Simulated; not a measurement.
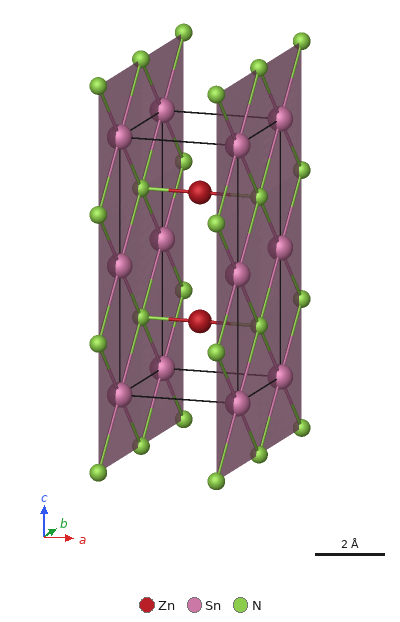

**Figure 1.** The structure (polyhedral view of the cell of the calculation, seen slightly off an axis; polyhedra are completed across the faces of the cell).

Single-point calculation of ZnSnN

- system: ZnSnN (P4/mmm, 6 atoms in the cell)
- method: DFT PBE, scalar-relativistic, plane waves, PAW, no spin polarisation

The structure was made by a generator, so it may or may not be a known phase.

Log:
```
Engine: dft, x86_64-unknown-linux-gnu
Pseudopotentials: kind: paw
Pseudopotential: Zn, paw, valence charge 12, recommended cutoff 420 eV (normal), Zn.paw
Pseudopotential: Sn, paw, valence charge 14, recommended cutoff 420 eV (normal), Sn.paw
Pseudopotential: N, paw, valence charge 5, recommended cutoff 420 eV (normal), N.paw
Functional definition: PBE
  parameter kappa = 0.804
  parameter beta = 0.06672455060314922
  exchange = pbe_x(kappa = kappa, mu = beta*pi^2/3)
  correlation = pbe_c(beta = beta)
Crystal: 6 atoms, lattice volume = 109.832 Å³
Basis set: ecut = 420 eV, 2149 PW (Γ), exchange–correlation on 50×54×108 points (8 copies of the dense FFT grid, shifted against one another)
Bands: 38, of which v1, the nominal top of the filled ones, is band 31 counted from 1 (30 counted from 0)
Symmetry: 16 space group operations
Space group: P4/mmm (ITA 123), of the structure as read, at distance tolerance 4.8e-5 Å
k-points: 48 of 144
Non-local potential: Zn, projectors of the file, l = 0: 2, l = 1: 2, l = 2: 3, l = 3: 1
Non-local potential: Sn, projectors of the file, l = 0: 2, l = 1: 2, l = 2: 2, l = 3: 2
Non-local potential: N, projectors of the file, l = 0: 2, l = 1: 2, l = 2: 1
PAW form: soft (Blöchl's): semilocal exchange-correlation on the pseudo side does not see the compensation charge
PAW one-centre angular grid: Zn, 590 points (default); XC on 64 Gauss nodes
PAW one-centre angular grid: Sn, 590 points (default); XC on 64 Gauss nodes
PAW one-centre angular grid: N, 110 points (default); XC on 64 Gauss nodes
Initial density: superposition of atomic densities (neutral atoms: chi_scale 0, normalization atom), corrected by the library's trained network
Initial wavefunctions: pseudopotential atomic-orbital guess
Functional: x = pbe(κ = 0.804, μ = 0.2195149727645171), c = pbe(β = 0.06672455060314922)
SCF iter   1: F=—  HF=-19451.758850 eV  |F-HF|=—  |Δ(HF+E_count)|=         —  Δρ=9.14e-3  dr2=1.46e-1  ethr=1.77e-3  ⟨swp⟩=5.9  Hψ=7561  notcnv=0
preconditioner: auto → Kerker (q_TF=auto, 2.480 Å⁻¹)  [metal: Δε(μ)=0.052 eV  Ē_g=14.397 eV  σ=0.200 eV  W_gap=0.15  n_scr=30 (ndim 8)  ℏωp=27.9 eV  f_vac=0.000  D(μ)=0.98/eV (n_scr^D=2)]
SCF iter   2: F=—  HF=-19451.738010 eV  |F-HF|=—  |Δ(HF+E_count)|=   2.08e-2  Δρ=4.30e-3  dr2=4.03e-2  ethr=2.36e-4  ⟨swp⟩=1.0  Hψ=2208  notcnv=0
SCF iter   3: F=—  HF=-19451.730764 eV  |F-HF|=—  |Δ(HF+E_count)|=   7.25e-3  Δρ=1.14e-3  dr2=2.46e-3  ethr=6.50e-5  ⟨swp⟩=2.0  Hψ=2268  notcnv=0
SCF iter   4: F=—  HF=-19451.730209 eV  |F-HF|=—  |Δ(HF+E_count)|=   5.55e-4  Δρ=8.24e-4  dr2=6.25e-4  ethr=3.98e-6  ⟨swp⟩=2.0  Hψ=2608  notcnv=0
SCF iter   5: F=—  HF=-19451.729864 eV  |F-HF|=—  |Δ(HF+E_count)|=   3.44e-4  Δρ=1.76e-4  dr2=2.99e-5  ethr=1.01e-6  ⟨swp⟩=2.0  Hψ=2654  notcnv=0
SCF iter   6: F=—  HF=-19451.729635 eV  |F-HF|=—  |Δ(HF+E_count)|=   2.29e-4  Δρ=8.56e-5  dr2=6.37e-6  ethr=4.82e-8  ⟨swp⟩=2.0  Hψ=2921  notcnv=0
SCF iter   7: F=—  HF=-19451.729637 eV  |F-HF|=—  |Δ(HF+E_count)|=   2.12e-6  Δρ=1.74e-5  dr2=3.62e-7  ethr=1.03e-8  ⟨swp⟩=2.5  Hψ=2724  notcnv=0
SCF iter   8: F=-19451.729638 eV  HF=-19451.729638 eV  |F-HF|=1.87e-8  |Δ(HF+E_count)|=   1.55e-7  Δρ=5.32e-6  dr2=5.75e-8  ethr=1.61e-10  ⟨swp⟩=9.4  Hψ=8435  notcnv=0
SCF 1 converged in 8 iterations: F = -19451.729638 eV  dr2 = 5.75e-8
  greatest PAW one-centre occupation: 0.993 electrons in one spin orbital (limit 2), on the Sn atom at site 3 (counted from 0), in its partial waves of l = 2
SCF converged after 8 iterations
Free energy (F): -19451.729638 eV
Harris-Foulkes:  -19451.729638 eV  (|F-HF|=1.87e-8)
Internal energy: -19451.708844 eV  (E = F + TS)
E sigma→0 (E₀):  -19451.719241 eV
Entropy (-TS):   -0.020794 eV (-3.466 meV/atom)
Fermi energy:    9.286521 eV
--- Per-component energies (eV) ---
  E_band       = -137.515477
  E_kinetic    = 884.870268
  E_local      = -5673.064935  (includes V_loc(G=0)·N_el)
  E_nonlocal   = 1249.807430
  E_hartree    = 2684.655737
  E_xc         = -1158.752955
  E_vxc        = -446.702429  (∫ρ·V_xc dr)
  E_paw        = -12170.305315  (= ΣΔE_a)
  E_vpaw       = -1521.744604  (= ΣTr[D̂ρ^β])
  E_aug_tail   = -0.000577  (compensation charges beyond the density's cutoff)
  E_ewald      = -5268.918496
  E_smearing   = -0.020794  (= −TS)
  E_closure    = -0.000000  (closes the sum)
  Σ components = -19451.729638   (vs F -19451.729638, Δ=0.00e0)
--- Forces (eV/Å), atoms counted from 1 ---
  atom   1  Zn     0.00000000     0.00000000     0.00000000
  atom   2  Zn     0.00000000     0.00000000     0.00000000
  atom   3  Sn     0.00000000     0.00000000     0.00000000
  atom   4  Sn     0.00000000    -0.00000000    -0.00000000
  atom   5  N      0.00000000     0.00000000     0.00000000
  atom   6  N      0.00000000     0.00000000     0.00000000
  max |Σ_I F_I| component: 3.16e-30 eV/Å
--- Stress (GPa, compression-positive) ---
        0.038347       0.000000      -0.000000
        0.000000      -0.121307       0.000000
       -0.000000       0.000000      -0.331544
  P = ⅓ Tr σ = -0.1382 GPa (-1.382 kbar)
--- Band table (eV; the first three rows and the last of 48) ---
  k-point 0: bands = ["-12.3172", "-12.2950", "-12.2821", "-12.2652", "-12.2582", "-12.2366", "-12.2349", "-12.2270", "-12.2260", "-12.2259", "-6.1884", "-5.8994", "0.7781", "0.8258", "1.7211", "1.7383", "1.7593", "1.8031", "1.8145", "1.8509", "1.8524", "1.8530", "2.2470", "4.0241", "4.9454", "5.2218", "5.7761", "5.7784", "6.6451", "8.2662", "8.5631", "10.7279", "11.7113", "12.8023", "12.9722", "13.1466", "13.3436", "13.3446"]
  k-point 1: bands = ["-12.3134", "-12.2977", "-12.2796", "-12.2677", "-12.2554", "-12.2389", "-12.2350", "-12.2275", "-12.2268", "-12.2260", "-6.1490", "-5.9450", "0.7941", "0.8248", "1.7275", "1.7442", "1.7670", "1.8060", "1.8098", "1.8436", "1.8525", "1.8529", "2.4222", "3.6216", "4.9848", "5.1801", "5.8851", "6.1365", "6.4917", "7.5521", "9.3777", "10.7074", "11.9852", "12.5030", "12.5300", "12.8331", "12.9530", "13.1414"]
  k-point 2: bands = ["-12.3049", "-12.3049", "-12.2737", "-12.2737", "-12.2477", "-12.2477", "-12.2313", "-12.2313", "-12.2264", "-12.2264", "-6.0501", "-6.0501", "0.8164", "0.8164", "1.7404", "1.7404", "1.7861", "1.7861", "1.8264", "1.8264", "1.8527", "1.8527", "2.9349", "2.9349", "5.0811", "5.0811", "6.1662", "6.1662", "6.8037", "6.8037", "10.2905", "10.2905", "12.1003", "12.1003", "12.5973", "12.5973", "12.8988", "12.8988"]
  k-point 47: bands = ["-12.2979", "-12.2979", "-12.2743", "-12.2743", "-12.2604", "-12.2604", "-12.2512", "-12.2512", "-12.1677", "-12.1677", "-4.8521", "-4.8521", "0.2051", "0.2051", "1.0164", "1.0164", "1.3812", "1.3812", "1.7344", "1.7344", "1.8295", "1.8295", "3.5926", "3.5926", "4.3269", "4.3269", "6.5367", "6.5367", "6.8483", "6.8483", "7.6730", "7.6730", "11.3512", "11.3512", "12.2152", "12.2152", "12.4972", "12.4972"]
```

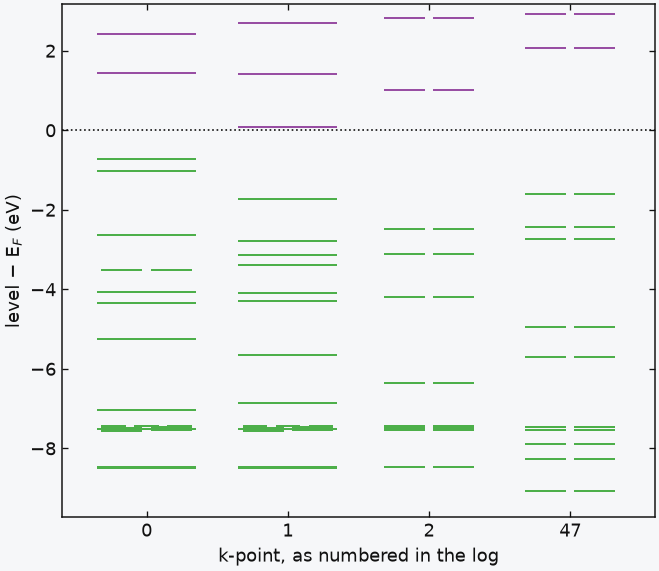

**Figure 2.** Kohn–Sham levels near the Fermi level (dotted) at the few k-points that the log prints; levels within 0.02 eV of each other stand side by side. The system is metallic on the full mesh.

This output came from the following input.

Input file:
```yaml
crystal:
  lattice:
    - [0.0, 0.0, 3.6602260758]
    - [3.873419348, 0.0, 0.0]
    - [0.0, 7.746838696, 0.0]
  atoms:
    - { symbol: Zn, position: [0.5, 0.5, 0.25] }
    - { symbol: Zn, position: [0.5, 0.5, 0.75] }
    - { symbol: Sn, position: [0.0, 0.0, 0.5] }
    - { symbol: Sn, position: [1.0, 0.0, 1.0] }
    - { symbol: "N", position: [0.0, 0.5, 0.25] }
    - { symbol: "N", position: [0.0, 0.5, 0.75] }
basis:
  ecutwfc: 420
kpoints:
  mp_grid: { grid: [6, 6, 4] }
hamiltonian:
  xc: pbe
scf:
  occupations: { method: gaussian, width: 0.2 }
  lower_state_search: "off"
output:
  forces: true
  stress: true
  eigenvalues: true
```

Command:
```bash
dft run input.yaml --threads 1 --pin off --max-ram 2560MiB --backend cpu --events-out ev --progress --plain --runs-dir out
```

Key numbers:

- outcome: converged
- space group (tolerance 0.01 Å): P4/mmm (123)
- electrons treated: 62
- free energy: −19451.7296 eV
- Fermi energy: 9.287 eV
- gap on the k-point mesh: none (metallic)
- pressure: −0.14 GPa
- largest force (length of the vector): under 0.001 eV/Å
- hardware: 1 thread of AMD EPYC (Zen 3), 189 GiB of memory available, shared host
- wall time: 15 s
- peak memory: 0.48 GiB
